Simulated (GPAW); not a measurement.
# A GW chain in GPAW: HgS (P3_221)

How does a plane-wave GW calculation on HgS (P3_221) run from the first input to the gap?

Calculated with GPAW 26.7.0; PBE and many-body steps on it, plane waves.

## (1) Starting point

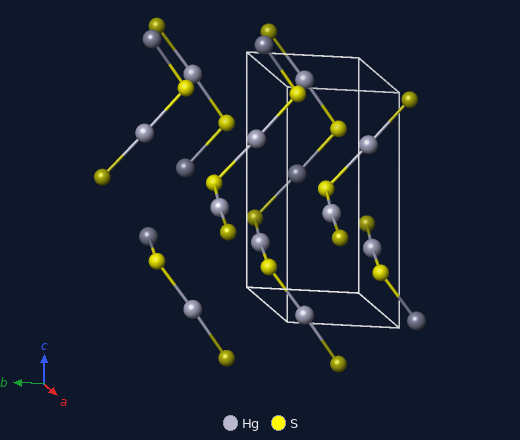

The starting structure, seen from a free direction (mercury light grey, sulfur yellow). 1×2×1 cells are drawn. Some periodic images of atoms are drawn too.

The cell and positions are those that the Materials Project relaxed with its own functionals (PBE, PBE+U or r2SCAN), kept fixed. Spin-orbit coupling is left out unless a step names it.

## (2) Ground state

This step: GPAW 26.7.0; DFT, PBE, plane waves, PAW.

The ground-state density comes first.

Contents of run.py:

```python
import json
import numpy as np
from gpaw.mpi import world
from ase import Atoms
from gpaw import GPAW, PW, FermiDirac

atoms = Atoms(['Hg', 'Hg', 'Hg', 'S', 'S', 'S'],
    cell=[[4.4307081365, 0.0000000000, 0.0000000000],
      [-2.2153540683, 3.8371058030, 0.0000000000],
      [0.0000000000, 0.0000000000, 9.7455910000]],
    scaled_positions=[[0.2415500000, 0.0000000000, 0.6666666667],
      [0.7584500000, 0.7584500000, 0.0000000000],
      [0.0000000000, 0.2415500000, 0.3333333333],
      [0.5434880000, 0.0000000000, 0.1666666667],
      [0.4565120000, 0.4565120000, 0.5000000000],
      [0.0000000000, 0.5434880000, 0.8333333333]],
    pbc=(True, True, True))
calc = GPAW(mode=PW(450),
    xc='PBE',
    kpts={'size': (6, 6, 4), 'gamma': True},
    occupations=FermiDirac(0.001),
    nbands=-9,
    convergence={'density': 1e-6, 'bands': -3},
    maxiter=100,
    txt='gs.txt')
atoms.calc = calc
res = {'energy': atoms.get_potential_energy()}
kpts = calc.get_ibz_k_points()
res['kpts'] = kpts
res['eigenvalues'] = [calc.get_eigenvalues(kpt=k) for k in range(len(kpts))]
res['n_electrons'] = calc.get_number_of_electrons()
calc.write('gs.gpw')

if world.rank == 0:
    with open('result.json', 'w') as f:
        json.dump(res, f, default=lambda x: x.tolist())
```

Launch:

```bash
$ mpirun -n 4 gpaw python run.py
```

Numbers of over 12 decimals in the logs are rounded to 6 here.

The program printed:

```text
__  _  _
 | _ |_)|_||  |
 |__||  | ||/\| - 26.7.0

Input parameters:
  mode=PW(ecut=450.000000),
  convergence={'density': 1e-06, 'bands': -3},
  kpts=MonkhorstPack(size=(6, 6, 4), gamma=True),
  maxiter=100,
  nbands=-9,
  occupations=Occupations(name='fermi-dirac', width=0.001, fixmagmom=False),
  xc=XC(name='PBE')
  [... matrices ...]
Diagonalizing LCAO Hamiltonian
Converting LCAO to pw mode

        S

             Hg
              S

         Hg

                S
                Hg

Atoms  # Å, Bohr magnetons
|   | symbol |         x |        y |        z |    initial magnetic moments |
| 0 |     Hg |  1.070238 | 0.000000 | 6.497061 | ( 0.0000,  0.0000,  0.0000) |
| 1 |     Hg |  1.680235 | 2.910253 | 0.000000 | ( 0.0000,  0.0000,  0.0000) |
| 2 |     Hg | -0.535119 | 0.926853 | 3.248530 | ( 0.0000,  0.0000,  0.0000) |
| 3 |      S |  2.408037 | 0.000000 | 1.624265 | ( 0.0000,  0.0000,  0.0000) |
| 4 |      S |  1.011336 | 1.751685 | 4.872795 | ( 0.0000,  0.0000,  0.0000) |
| 5 |      S | -1.204018 | 2.085421 | 8.121326 | ( 0.0000,  0.0000,  0.0000) |

Unit cell  # Å
| periodic |         x |        y |        z |  lengths |     angles |
|      yes |  4.430708 | 0.000000 | 0.000000 | 4.430708 |  90.000000 |
|      yes | -2.215354 | 3.837106 | 0.000000 | 4.430708 |  90.000000 |
|      yes |  0.000000 | 0.000000 | 9.745591 | 9.745591 | 120.000000 |

Number of symmetries: 2
Symmetry operations  # r_c * U_cc + t_c -> r_c
|   | kind |            matrix            |
| 0 |  E   |  1, 0, 0,  0, 1, 0,  0, 0, 1 |
| 1 |  C2  |  0, 1, 0,  1, 0, 0,  0, 0,-1 |

BZ-sampling:
  Number of BZ points: 144
  Number of IBZ points: 47

  Monkhorst-Pack size: [6, 6, 4]
  Monkhorst-Pack shift: [0.083333, 0.083333, 0.125]

K-points  # in reciprocal-cell coordinates
|     |                                coordinates |     weight |
|   0 | (  0.00000000,   0.00000000,   0.00000000) | 0.00694444 |
|   1 | (  0.00000000,   0.00000000,   0.25000000) | 0.01388889 |
|   2 | (  0.00000000,   0.00000000,   0.50000000) | 0.00694444 |
|   3 | (  0.16666667,  -0.16666667,  -0.25000000) | 0.01388889 |
|   4 | (  0.16666667,  -0.16666667,   0.00000000) | 0.01388889 |
|   5 | (  0.16666667,  -0.16666667,   0.25000000) | 0.01388889 |
|   6 | (  0.16666667,  -0.16666667,   0.50000000) | 0.01388889 |
|   7 | (  0.16666667,   0.00000000,  -0.25000000) | 0.02777778 |
|   8 | (  0.16666667,   0.00000000,   0.00000000) | 0.02777778 |
|   9 | (  0.16666667,   0.00000000,   0.25000000) | 0.02777778 |
| ... |                                            |            |
|  46 | (  0.50000000,   0.50000000,   0.50000000) | 0.00694444 |

Plane wave coefficients: 3651
Cutoff: 450.000000 eV

Spin-components: 1 (collinear spins)
Bands:           45
Projectors:      33
Spin-degeneracy: 2
Datatype:        complex128

  Storage: CPU
  Wave functions: 123_549_840 bytes (30_887_460 per core)
  Projectors: 71_384_352 bytes (17_846_088 per core)
  [... matrices ...]
Parallelization:
  kpt:    4
  domain: 1
  band:   1

Density:
  Valence electrons: 72.0
  Components: 1
  Grid points: [24 24 48]
  Charge: 0.0  # |e|

Potential:
  Grid points: [24 24 48]

species:
  Hg:
    name:    Mercury
    Z:       80.0
    valence: 18
    core:    62
    charge:  0.0  # [|e|]
    compensation charges:
      type: gauss
      rc: 0.41  # [Å]
      lmax: 2
    cutoffs:
      filter: 2.17  # [Å]
      core: 2.06  # [Å]
    projectors
    | kind |    occ | energy [eV] | rcut [Å] |
    |   6s |  2.000 |      -6.783 |    1.307 |
    |   5p |  6.000 |     -66.572 |    1.291 |
    |   6p |  0.000 |      -1.056 |    1.291 |
    |   5d | 10.000 |      -9.891 |    1.302 |
    |    s |        |      20.429 |    1.307 |
    |    d |        |      17.320 |    1.302 |

    Using partial waves for Hg as LCAO basis

  S:
    name:    Sulfur
    Z:       16.0
    valence: 6
    core:    10
    charge:  0.0  # [|e|]
    compensation charges:
      type: gauss
      rc: 0.24  # [Å]
      lmax: 2
    cutoffs:
      filter: 1.77  # [Å]
      core: 1.66  # [Å]
    projectors
    | kind |    occ | energy [eV] | rcut [Å] |
    |   3s |  2.000 |     -17.254 |    0.974 |
    |   3p |  4.000 |      -7.008 |    0.979 |
    |    s |        |       9.957 |    0.974 |
    |    p |        |      20.203 |    0.979 |
    |    d |        |       0.000 |    0.900 |

    Using partial waves for S as LCAO basis

Reference energy: -1632040.195875  # eV

eigensolver:
  PPCG
  Converge bands: -3
  niter=2

density mixing:
  MSR1-Mixer
  Pratt-step length: 0.05
  Maximum mixing coefficient: 0.75
  Old densities: 10
  SVD Regularization: 0.005
  Good broyden scale: 1.0
  Trust region scale: 1.0
  Backstep threshold: 4.0
  History deletion threshold: 6.0
  Fourier metric: weight=20.0, sigma=0.015

occupation numbers:
  Fermi-Dirac:
    width: 0.0010  # eV

poisson solver:
  ecut: 3600.000000  # eV

xc functional:
  name: PBE with 2 nearest neighbor stencil

Initialization done in: 2.350 s

convergence criteria:
- Maximum integral of absolute [dens]ity change: 1e-06 electrons / valence electron
- Maximum [total energy] change in last 3 cyles: 0.0005 eV / valence electron
- Maximum integral of absolute [eigenst]ate change: 4e-08 eV^2 / valence electron
maximum number of iterations: 100

SCF iterations
|iter     |     time |      energy | eigst |  dens |
|iter:   1|  |  -17.511798 | +0.36 |       |
|iter:   2|  |  -17.141361 | -0.73 | -1.25 |
|iter:   3|  |  -15.946108 | -0.93 | -1.30 |
|iter:   4|  |  -15.954410 | -1.90 | -1.72 |
|iter:   5|  |  -15.974355c| -2.50 | -2.11 |
|iter:   6|  |  -15.977020c| -3.33 | -2.93 |
|iter:   7|  |  -15.977379c| -3.80 | -3.51 |
|iter:   8|  |  -15.977329c| -4.37 | -3.53 |
|iter:   9|  |  -15.977346c| -4.97 | -4.14 |
|iter:  10|  |  -15.977347c| -5.90 | -4.70 |
|iter:  11|  |  -15.977347c| -6.63 | -5.22 |
|iter:  12|  |  -15.977347c| -7.35 | -5.52 |
|iter:  13|  |  -15.977347c| -7.70c| -5.92 |
|iter:  14|  |  -15.977347c| -8.02c| -6.27c|

Converged in 14 steps
SCF loop duration: 52.360 s (3.740 s/step)
Energy contributions relative to reference atoms: (reference = -1632040.195875)
  [... matrices ...]
Energy contributions:
  Kinetic:          68.804194
  Coulomb:         -57.731625
  Zero:             -6.282649
  External:          0.000000
  Xc:              -20.767268
  Entropy:          -0.000000
  Spinorbit:         0.000000
  ----------------------------
  Free energy:     -15.977347
  Extrapolated:    -15.977347

dipole moment: (-14.785097, -25.608539, -33.746061)  # |e|*Ang

Fermi level: 3.493
Eigenvalues  # (at kpt = [0.000, 0.000, 0.000])
| band index |      eig [eV] | occ [0-2] |
|          0 |       -59.703 |     2.000 |
|        ... |               |           |
|         28 |        -0.629 |     2.000 |
|         29 |         1.370 |     2.000 |
|         30 |         1.396 |     2.000 |
|         31 |         1.743 |     2.000 |
|         32 |         1.743 |     2.000 |
|         33 |         2.836 |     2.000 |
|         34 |         2.929 |     2.000 |
|         35 |         2.929 |     2.000 |
|         36 |         4.652 |     0.000 |
[...]
|         40 |         7.685 |     0.000 |
|         41 |         8.486 |     0.000 |
|         42 |         9.470 |     0.000 |
|         43 |         9.470 |     0.000 |
|         44 |        10.271 |     0.000 |

Gap: 1.697 eV
Transition (v -> c):
  (s=0, k=1, n=35, [0.00, 0.00, 0.25]) -> (s=0, k=0, n=36, [0.00, 0.00, 0.00])
Direct/indirect transitions are different
Direct gap: 1.723 eV
Transition at: (s=0, k=0, n=35, [0.00, 0.00, 0.00])
# Writing to gs.gpw (mode='')
  [... matrices ...]
```

Wall time 57 s (4 MPI ranks of Arm Neoverse V1, shared host); peak memory 0.94 GiB.

Numbers from this step:

```
total energy               : -15.98 eV
gap                        : 1.697 eV
k of the valence top       : 0, 0, 0.25
k of the conduction bottom : 0, 0, 0
least direct gap           : 1.723 eV
```

The gap is indirect, with the least direct gap 0.03 eV higher.

## (3) Bands along the symmetry lines

The cheap functional maps the bands first; the places of the edges decide which points the dearer methods must see.

Contents of run.py:

```python
import json
import numpy as np
from gpaw.mpi import world
from gpaw import GPAW

path = [[0.000000, 0.000000, 0.000000],
    [0.062500, 0.000000, 0.000000],
    [0.125000, 0.000000, 0.000000],
    [0.187500, 0.000000, 0.000000],
    [0.250000, 0.000000, 0.000000],
    [0.312500, 0.000000, 0.000000],
    [0.375000, 0.000000, 0.000000],
    [0.437500, 0.000000, 0.000000],
    [0.500000, 0.000000, 0.000000],
    [0.479167, 0.041667, 0.000000],
    [0.458333, 0.083333, 0.000000],
    [0.437500, 0.125000, 0.000000],
    [0.416667, 0.166667, 0.000000],
    [0.395833, 0.208333, 0.000000],
    [0.375000, 0.250000, 0.000000],
    [0.354167, 0.291667, 0.000000],
    [0.333333, 0.333333, 0.000000],
    [0.291667, 0.291667, 0.000000],
    [0.250000, 0.250000, 0.000000],
    [0.208333, 0.208333, 0.000000],
    [0.166667, 0.166667, 0.000000],
    [0.125000, 0.125000, 0.000000],
    [0.083333, 0.083333, 0.000000],
    [0.041667, 0.041667, 0.000000],
    [0.000000, 0.000000, 0.000000],
    [0.000000, 0.000000, 0.062500],
    [0.000000, 0.000000, 0.125000],
    [0.000000, 0.000000, 0.187500],
    [0.000000, 0.000000, 0.250000],
    [0.000000, 0.000000, 0.312500],
    [0.000000, 0.000000, 0.375000],
    [0.000000, 0.000000, 0.437500],
    [0.000000, 0.000000, 0.500000],
    [0.062500, 0.000000, 0.500000],
    [0.125000, 0.000000, 0.500000],
    [0.187500, 0.000000, 0.500000],
    [0.250000, 0.000000, 0.500000],
    [0.312500, 0.000000, 0.500000],
    [0.375000, 0.000000, 0.500000],
    [0.437500, 0.000000, 0.500000],
    [0.500000, 0.000000, 0.500000],
    [0.479167, 0.041667, 0.500000],
    [0.458333, 0.083333, 0.500000],
    [0.437500, 0.125000, 0.500000],
    [0.416667, 0.166667, 0.500000],
    [0.395833, 0.208333, 0.500000],
    [0.375000, 0.250000, 0.500000],
    [0.354167, 0.291667, 0.500000],
    [0.333333, 0.333333, 0.500000],
    [0.291667, 0.291667, 0.500000],
    [0.250000, 0.250000, 0.500000],
    [0.208333, 0.208333, 0.500000],
    [0.166667, 0.166667, 0.500000],
    [0.125000, 0.125000, 0.500000],
    [0.083333, 0.083333, 0.500000],
    [0.041667, 0.041667, 0.500000],
    [0.000000, 0.000000, 0.500000],
    [0.500000, 0.000000, 0.500000],
    [0.500000, 0.000000, 0.437500],
    [0.500000, 0.000000, 0.375000],
    [0.500000, 0.000000, 0.312500],
    [0.500000, 0.000000, 0.250000],
    [0.500000, 0.000000, 0.187500],
    [0.500000, 0.000000, 0.125000],
    [0.500000, 0.000000, 0.062500],
    [0.500000, -0.000000, 0.000000],
    [0.333333, 0.333333, 0.500000],
    [0.333333, 0.333333, 0.437500],
    [0.333333, 0.333333, 0.375000],
    [0.333333, 0.333333, 0.312500],
    [0.333333, 0.333333, 0.250000],
    [0.333333, 0.333333, 0.187500],
    [0.333333, 0.333333, 0.125000],
    [0.333333, 0.333333, 0.062500],
    [0.333333, 0.333333, 0.000000]]
calc = GPAW('gs.gpw').fixed_density(kpts=path,
    symmetry='off',
    nbands=46,
    convergence={'bands': 42},
    txt='bands.txt')
res = {}
kpts = calc.get_ibz_k_points()
res['kpts'] = kpts
res['eigenvalues'] = [calc.get_eigenvalues(kpt=k) for k in range(len(kpts))]
res['n_electrons'] = calc.get_number_of_electrons()

if world.rank == 0:
    with open('result.json', 'w') as f:
        json.dump(res, f, default=lambda x: x.tolist())
```

Launch:

```bash
$ mpirun -n 4 gpaw python run.py
```

The program printed:

```text
Diagonalizing LCAO Hamiltonian
Converting LCAO to pw mode
convergence criteria:
- Maximum integral of absolute [eigenst]ate change: 4e-08 eV^2 / valence electron
maximum number of iterations: 100

SCF iterations
|iter     |     time |      energy | eigst |  dens |
|iter:   1|  |             | +0.40 |       |
|iter:   2|  |             | -0.79 |       |
|iter:   3|  |             | -1.96 |       |
[...]
|iter:  10|  |             | -6.41 |       |
|iter:  11|  |             | -7.10 |       |
|iter:  12|  |             | -7.54c|       |
SCF steps: 12
  __  _  _
 | _ |_)|_||  |
 |__||  | ||/\| - 26.7.0

Input parameters:
  mode=PW(ecut=450.000000),
  convergence={'bands': 42},
  gpts=array([24, 24, 48]),
  kpts=KPoints(kpts=array([[ 0.      ,  0.      ,  0.      ],
         [ 0.0625  ,  0.      ,  0.      ],
         [ 0.125   ,  0.      ,  0.      ],
         [ 0.1875  ,  0.      ,  0.      ],
[...]
[ 0.479167,  0.041667,  0.      ],
         [ 0.458333,  0.083333,  0.      ],
[...]
[ 0.416667,  0.166667,  0.      ],
[...]
[ 0.5     ,  0.      ,  0.0625  ],
         [ 0.5     , -0.      ,  0.      ],
[...]
[ 0.333333,  0.333333,  0.125   ],
         [ 0.333333,  0.333333,  0.0625  ],
         [ 0.333333,  0.333333,  0.      ]])),
  maxiter=100,
  nbands=46,
  occupations=Occupations(name='fermi-dirac', width=0.001, fixmagmom=False),
  parallel={},
  symmetry=Symmetry(point_group=False, time_reversal=False),
  xc=XC(name='PBE')
```

Run time: 70 s. Hardware: 4 MPI ranks; peak memory 1.1 GiB.

Numbers from this step:

```yaml
gap: 1.696 eV
k_of_the_valence_top: 0, 0, 0.3125
k_of_the_conduction_bottom: 0, 0, 0
least_direct_gap: 1.723 eV
```

The gap is 1.696 eV, −0.001 eV from the run before at this level.

Electronic bands along the path, in eV, zero at the top of the highest filled band:

```csv
point,band 33,band 34,band 35,band 36,band 37,band 38,band 39,band 40
Γ,-1.21,-0.12,-0.03,-0.03,1.70,3.45,3.45,4.73
M,-1.56,-0.75,-0.53,-0.40,2.30,3.20,3.34,3.55
K,-2.13,-0.80,-0.58,-0.58,2.90,3.04,3.04,5.23
Γ,-1.21,-0.12,-0.03,-0.03,1.70,3.45,3.45,4.73
A,-1.13,-0.08,-0.02,-0.02,2.49,2.49,3.21,4.63
L,-1.45,-1.36,-0.45,-0.44,2.40,3.10,3.32,4.07
H,-1.73,-1.31,-1.31,-0.50,3.11,3.49,3.49,4.89
A,-1.13,-0.08,-0.02,-0.02,2.49,2.49,3.21,4.63
jump to L,-1.45,-1.36,-0.45,-0.44,2.40,3.10,3.32,4.07
M,-1.56,-0.75,-0.53,-0.40,2.30,3.20,3.34,3.55
jump to H,-1.73,-1.31,-1.31,-0.50,3.11,3.49,3.49,4.89
K,-2.13,-0.80,-0.58,-0.58,2.90,3.04,3.04,5.23
```

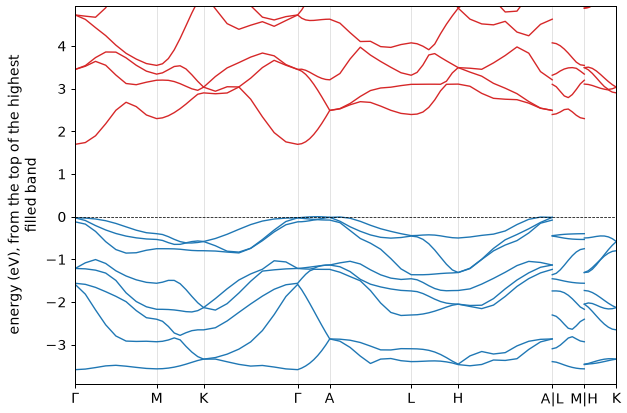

Electronic bands along the path; lines of filled and empty bands in two colours.

## (4) Empty states on the mesh, 3×3×2 mesh, 386 bands

The sums over transitions need many empty states on a uniform mesh; this step solves for them.

Contents of run.py:

```python
import json
import numpy as np
from gpaw.mpi import world
from gpaw import GPAW

calc = GPAW('gs.gpw').fixed_density(kpts={'size': (3, 3, 2), 'gamma': True},
    parallel={'domain': 1, 'band': 1},
    txt='nscf.txt')
calc.diagonalize_full_hamiltonian(nbands=386)
calc.write('full.gpw', mode='all')
res = {}
kpts = calc.get_ibz_k_points()
res['kpts'] = kpts
res['eigenvalues'] = [calc.get_eigenvalues(kpt=k) for k in range(len(kpts))]
res['n_electrons'] = calc.get_number_of_electrons()

if world.rank == 0:
    with open('result.json', 'w') as f:
        json.dump(res, f, default=lambda x: x.tolist())
```

Launch:

```bash
$ mpirun -n 4 gpaw python run.py
```

The program printed:

```text
Diagonalizing LCAO Hamiltonian
Converting LCAO to pw mode
convergence criteria:
- Maximum integral of absolute [eigenst]ate change: 4e-08 eV^2 / valence electron
maximum number of iterations: 100

SCF iterations
|iter     |     time |      energy | eigst |  dens |
|iter:   1|  |             | +0.41 |       |
|iter:   2|  |             | -0.78 |       |
|iter:   3|  |             | -1.93 |       |
[...]
|iter:   9|  |             | -6.46 |       |
|iter:  10|  |             | -7.05 |       |
|iter:  11|  |             | -7.55c|       |
SCF steps: 11
  __  _  _
 | _ |_)|_||  |
 |__||  | ||/\| - 26.7.0

Input parameters:
  mode=PW(ecut=450.000000),
  convergence={'density': 1e-06, 'bands': -3},
  gpts=array([24, 24, 48]),
  kpts=MonkhorstPack(size=(3, 3, 2), gamma=True),
  maxiter=100,
  nbands=45,
  occupations=Occupations(name='fermi-dirac', width=0.001, fixmagmom=False),
  parallel={'domain': 1, 'band': 1},
  xc=XC(name='PBE')
Matrix size: 3651x3651
# Writing to full.gpw (mode='all')
  [... matrices ...]

timing:  # [seconds]
  Total: 88.520  # ━━━━━━━━━━━━━━━━━━━━━━━━━━━━━━━━━━━━━━━━━━━━━━━━━━━━━━━━━━
```

Run time: 98 s. Hardware: 4 MPI ranks; peak memory 4.9 GiB.

Numbers from this step:

```
gap                                                           : 1.712 eV
k of the valence top                                          : 0, 0, 0.5
k of the conduction bottom                                    : 0, 0, 0
least direct gap                                              : 1.723 eV
k points computed                                             : 8
lowest point of the top converged band, above the valence top : 88.3864 eV
```

On this mesh the gap is 1.712 eV.

(Continued in part 2 of 2.)

[Paths, hosts, dates, memory and timing lines, banners, echoed tables and standing remarks are left out of the program output.]

[Logs are printed without paths, hosts, clocks, repeated set-up lines and the standing remarks that a program may print on its own settings, such as how far it seeks lower states.]

[Runs of the session that timed out or met a known fault of the program may be left out.]

[Hosts, paths, dates, database ids (printed as entryN), source tags and the programs' standing remarks are cut or masked in the printed files.]
